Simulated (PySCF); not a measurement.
# One shape, several levels: singlet [SnH3]+

Wanted: a comparison of 6 runs (B3LYP/SBKJC, M06-2X/SBKJC, PBE0/SBKJC, CCSDT(Q)/SBKJC, CCSDTQ/SBKJC, NEVPT2(2,2)/SBKJC) of singlet [SnH3]+. Input form: a Python script.

Program for the calculation: PySCF 2.14.0.

6 further runs of the same task are left out: 6 set aside as unsound or not needed.

### 1 The system as given

[SnH3]+ has 4 atoms, charge +1, and is taken as a singlet. As SMILES of the parent species, `[SnH3]`. The coordinates come from a PBE0-D4/def2-TZVP relaxation. That shape belongs to the parent species and isn't relaxed for this state.

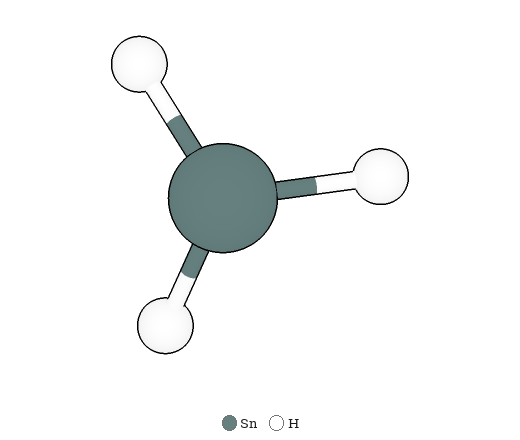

The structure, seen from a chosen angle (tin teal, hydrogen white).

### 2 The energy at B3LYP/SBKJC (core potential) (run 1)

geometry.xyz reads:

```xyz
4
H3Sn
Sn     0.280200    -0.211600    -0.271700
H      1.055200     0.011000     1.241700
H     -1.125000    -1.172200    -0.064000
H     -0.154900     1.312500    -0.926300
```

job.py reads:

```python
from pyscf import gto, dft

mol = gto.M(
    atom='geometry.xyz',
    ecp={'Sn': 'sbkjc'},
    charge=1,
    spin=0,
    max_memory=1860,
    basis='sbkjc',
    verbose=3,
)

mf = dft.RKS(mol, xc='b3lyp')
mf.conv_tol = 1e-10
mf.grids.level = 5
mf.kernel()
if not mf.converged:
    mf = mf.newton().run(mf.mo_coeff, mf.mo_occ)

etot = mf.e_tot
print('E = %.10f Eh' % etot)
```

Command:

```
$ OMP_NUM_THREADS=1 python job.py
```

Log:

```text
converged SCF energy = -4.82401519695482
E = -4.8240151970 Eh
```

Run time: 1.3 s. Hardware: 1 thread of Arm Neoverse V2, shared host; peak memory 0.16 GiB.

### 3 The energy at M06-2X/SBKJC (core potential) (run 2)

input.py reads:

```python
from pyscf import gto, dft

system = gto.M(
    atom=[
    ('Sn', (0.280200, -0.211600, -0.271700)),
    ('H', (1.055200, 0.011000, 1.241700)),
    ('H', (-1.125000, -1.172200, -0.064000)),
    ('H', (-0.154900, 1.312500, -0.926300)),
],
    max_memory=1860,
    spin=0,
    ecp={'Sn': 'sbkjc'},
    charge=1,
    basis='sbkjc',
    verbose=4,
)

mf = dft.RKS(system, xc='m06-2x')
mf.grids.level = 5
mf.conv_tol = 1e-10
mf.kernel()
if not mf.converged:
    mf = mf.newton().run(mf.mo_coeff, mf.mo_occ)

e_final = mf.e_tot
print('E(%s) = %.9f' % ('M06-2X', e_final))
```

Command:

```
$ OMP_NUM_THREADS=1 python input.py
```

Log:

```text
PySCF version 2.14.0

[INPUT] num. atoms = 4
[INPUT] num. electrons = 6
[INPUT] charge = 1
[INPUT] spin (= nelec alpha-beta = 2S) = 0
[INPUT] symmetry False subgroup None
[INPUT] Mole.unit = angstrom
[INPUT] Symbol           X                Y                Z      unit          X                Y                Z       unit  Magmom
[INPUT]  1 Sn     0.280200000000  -0.211600000000  -0.271700000000 AA    0.529501260103  -0.399866047958  -0.513438588044 Bohr   0.0
[INPUT]  2 H      1.055200000000   0.011000000000   1.241700000000 AA    1.994039006641   0.020786987370   2.346472928872 Bohr   0.0
[INPUT]  3 H     -1.125000000000  -1.172200000000  -0.064000000000 AA   -2.125941890136  -2.215136963215  -0.120942471972 Bohr   0.0
[INPUT]  4 H     -0.154900000000   1.312500000000  -0.926300000000 AA   -0.292718576695   2.480265538492  -1.750453309185 Bohr   0.0

nuclear repulsion = 4.26942076191504
number of shells = 10
number of NR pGTOs = 29
number of NR cGTOs = 14
basis = sbkjc
ecp = {'Sn': 'sbkjc'}

******** <class 'pyscf.dft.rks.RKS'> ********
method = RKS
initial guess = minao
damping factor = 0
level_shift factor = 0
DIIS = <class 'pyscf.scf.diis.CDIIS'>
diis_start_cycle = 1
diis_space = 8
diis_damp = 0
SCF conv_tol = 1e-10
SCF conv_tol_grad = None
SCF max_cycles = 50
direct_scf = True
direct_scf_tol = 1e-13
XC library pyscf.dft.libxc version 7.0.0
    S. Lehtola, C. Steigemann, M. J.T. Oliveira, and M. A.L. Marques.,  SoftwareX 7, 1–5 (2018)
XC functionals = m06-2x
    Y. Zhao and D. G. Truhlar.,  Theor. Chem. Acc. 120, 215 (2008)
    Y. Zhao and D. G. Truhlar.,  Theor. Chem. Acc. 120, 215 (2008)
radial grids:
    Treutler-Ahlrichs [JCP 102, 346 (1995); DOI:10.1063/1.469408] (M4) radial grids

becke partition: Becke, JCP 88, 2547 (1988); DOI:10.1063/1.454033
pruning grids: <function nwchem_prune>
grids dens level: 5
symmetrized grids: False
atomic radii adjust function: <function treutler_atomic_radii_adjust>
small_rho_cutoff = 0
Set gradient conv threshold to 1e-05
Initial guess from minao.
tot grids = 117624
init E= -4.59843473161273
  HOMO = -0.315695232734712  LUMO = -0.121787191766989  gap/eV = 5.27651
cycle= 1 E= -4.75768131844923  delta_E= -0.159  |g|= 0.192  |ddm|= 1.77
  HOMO = -0.6386104577685  LUMO = -0.402433245463703  gap/eV = 6.42671
cycle= 2 E= -4.78269289669761  delta_E= -0.025  |g|= 0.0467  |ddm|= 0.589
  HOMO = -0.626896852376018  LUMO = -0.367550665753234  gap/eV = 7.05717
cycle= 3 E= -4.78399906239672  delta_E= -0.00131  |g|= 0.00599  |ddm|= 0.0953
  HOMO = -0.623190660741069  LUMO = -0.366686994330083  gap/eV = 6.97982
cycle= 4 E= -4.78402185800625  delta_E= -2.28e-05  |g|= 0.000464  |ddm|= 0.0125
  HOMO = -0.623209135580986  LUMO = -0.366577001706488  gap/eV = 6.98332
cycle= 5 E= -4.78402204797253  delta_E= -1.9e-07  |g|= 3.78e-05  |ddm|= 0.0014
  HOMO = -0.623204312209576  LUMO = -0.366582378857774  gap/eV = 6.98304
cycle= 6 E= -4.78402204938405  delta_E= -1.41e-09  |g|= 3.42e-06  |ddm|= 0.000116
  HOMO = -0.623205110347513  LUMO = -0.366582306188241  gap/eV = 6.98306
cycle= 7 E= -4.78402204939588  delta_E= -1.18e-11  |g|= 1.25e-07  |ddm|= 1.07e-05
  HOMO = -0.623205094475747  LUMO = -0.366582283593834  gap/eV = 6.98306
Extra cycle  E= -4.7840220493959  delta_E= -1.42e-14  |g|= 2.06e-08  |ddm|= 3.31e-07
converged SCF energy = -4.7840220493959
E(M06-2X) = -4.784022049
```

Run time: 1.6 s. Hardware: 1 thread of Arm Neoverse V2, shared host; peak memory 0.17 GiB.

Runs 3 to 5 aren't shown in full; the table further down has their settings and results.

### 4 A single-point energy at NEVPT2(2,2)/SBKJC (core potential) (run 6)

input.py reads:

```python
import numpy
from pyscf import gto, scf, mp, mcscf, mrpt

molecule = gto.Mole()
molecule.atom = '''
Sn   0.280200  -0.211600  -0.271700
H    1.055200   0.011000   1.241700
H   -1.125000  -1.172200  -0.064000
H   -0.154900   1.312500  -0.926300
'''
molecule.basis = 'sbkjc'
molecule.max_memory = 1860
molecule.verbose = 4
molecule.charge = 1
molecule.ecp = {'Sn': 'sbkjc'}
molecule.build()

hf = molecule.RHF()
hf.conv_tol = 1e-10
hf.kernel()
if not hf.converged:
    hf = hf.newton().run(hf.mo_coeff, hf.mo_occ)

pt = mp.MP2(scf.addons.convert_to_uhf(hf)).run()
noons, natorbs = mcscf.addons.make_natural_orbitals(pt)
print('natural occupations', numpy.round(noons[:40], 4))
cas = mcscf.CASSCF(hf, 2, 2)
cas.fix_spin_(ss=0.0)
cas.natorb = True
cas.kernel(natorbs)
e_pt2 = mrpt.NEVPT(cas).kernel()
etot = cas.e_tot + e_pt2
print('Final energy', etot)
```

Command:

```
$ OMP_NUM_THREADS=1 python input.py
```

Log:

```text
PySCF version 2.14.0

[INPUT] num. atoms = 4
[INPUT] num. electrons = 6
[INPUT] charge = 1
[INPUT] spin (= nelec alpha-beta = 2S) = 0
[INPUT] symmetry False subgroup None
[INPUT] Mole.unit = angstrom
[INPUT] Symbol           X                Y                Z      unit          X                Y                Z       unit  Magmom
[INPUT]  1 Sn     0.280200000000  -0.211600000000  -0.271700000000 AA    0.529501260103  -0.399866047958  -0.513438588044 Bohr   0.0
[INPUT]  2 H      1.055200000000   0.011000000000   1.241700000000 AA    1.994039006641   0.020786987370   2.346472928872 Bohr   0.0
[INPUT]  3 H     -1.125000000000  -1.172200000000  -0.064000000000 AA   -2.125941890136  -2.215136963215  -0.120942471972 Bohr   0.0
[INPUT]  4 H     -0.154900000000   1.312500000000  -0.926300000000 AA   -0.292718576695   2.480265538492  -1.750453309185 Bohr   0.0

nuclear repulsion = 4.26942076191504
number of shells = 10
number of NR pGTOs = 29
number of NR cGTOs = 14
basis = sbkjc
ecp = {'Sn': 'sbkjc'}

[... 33 lines left out ...]
converged SCF energy = -4.65032658239648
[... 33 lines left out ...]
sorting_mo_energy = False
[... 26 lines left out ...]
1-step CASSCF converged in   6 macro ( 82 JK  19 micro) steps
[... 2 lines left out ...]
Natural orbital (expansion on meta-Lowdin AOs) in CAS space
[... 11 lines left out ...]
CASSCF energy = -4.66920988532273
[... 2 lines left out ...]
******** <class 'pyscf.mrpt.nevpt2.NEVPT'> ********
NEVPT2 (1e+1e, 2o), ncore = 2, nvir = 10
root = 0
Natural occ [1.95951238 0.04048762]
Natural orbital (expansion on meta-Lowdin AOs) in CAS space
               #1        #2
0 Sn 5s         -0.32145   0.43535
0 Sn 6s          0.00459   0.12734
0 Sn 5px         0.03238   0.11987
[... 10 lines of this table left out ...]
3 H 2s           0.01458   0.15200
<CAS-nat-orb|mo-hf>  3      1       -0.40427807
<CAS-nat-orb|mo-hf>  3      3        0.87957399
<CAS-nat-orb|mo-hf>  4      4       -0.50117254
<CAS-nat-orb|mo-hf>  4      6        0.40402219
<CAS-nat-orb|mo-hf>  4      7        0.44498327
Sr    (-1)',   E = -0.00000000000656
Si    (+1)',   E = -0.00000000010718
Sijrs (0)  ,   E = -0.02268725508233
Sijr  (+1) ,   E = -0.00244935655797
Srsi  (-1) ,   E = -0.00371255063586
Srs   (-2) ,   E = -0.00108762907711
Sij   (+2) ,   E = -0.00018930733931
Sir   (0)' ,   E = -0.00081431777375
Nevpt2 Energy = -0.030940416580052
Final energy -4.700150301902781
```

It took 1 s on 1 thread of Arm Neoverse V2, shared host; peak memory 0.12 GiB.

### 5 Overview of the runs

```csv
run,level,integration grid,frozen core orbitals,energy (Eh),HOMO energy (eV),LUMO energy (eV),HOMO–LUMO gap (eV),wall time
1,B3LYP/SBKJC (core potential),5,–,-4.824015,-15.83,-10.94,4.89,1.3 s
2,M06-2X/SBKJC (core potential),5,–,-4.784022,-16.96,-9.98,6.98,1.6 s
3,PBE0/SBKJC (core potential),5,–,-4.807852,-16.01,-10.78,5.23,1.2 s
4,CCSDT(Q)/SBKJC (core potential),–,0,-4.717587,-18.65,-7.68,10.97,0.72 s
5,CCSDTQ/SBKJC (core potential),–,0,-4.717596,-18.65,-7.68,10.97,20 s
6,"NEVPT2(2,2)/SBKJC (core potential)",–,–,-4.700150,-18.65,-7.68,10.97,1 s
```

### 6 What came out

```
                                    quantity        value
                         run 6: total energy  -4.70015 Eh
  run 6: HOMO energy (Hartree–Fock orbitals)    -18.65 eV
  run 6: LUMO energy (Hartree–Fock orbitals)     -7.68 eV
run 6: HOMO–LUMO gap (Hartree–Fock orbitals)     10.97 eV
```

In words: Over runs 1, 2, 3 the HOMO–LUMO gap runs from 4.89 eV (B3LYP/SBKJC) to 6.98 eV (M06-2X/SBKJC). Totals of different functionals can't be ranked against each other. All runs together took 25 s, the longest 20 s.
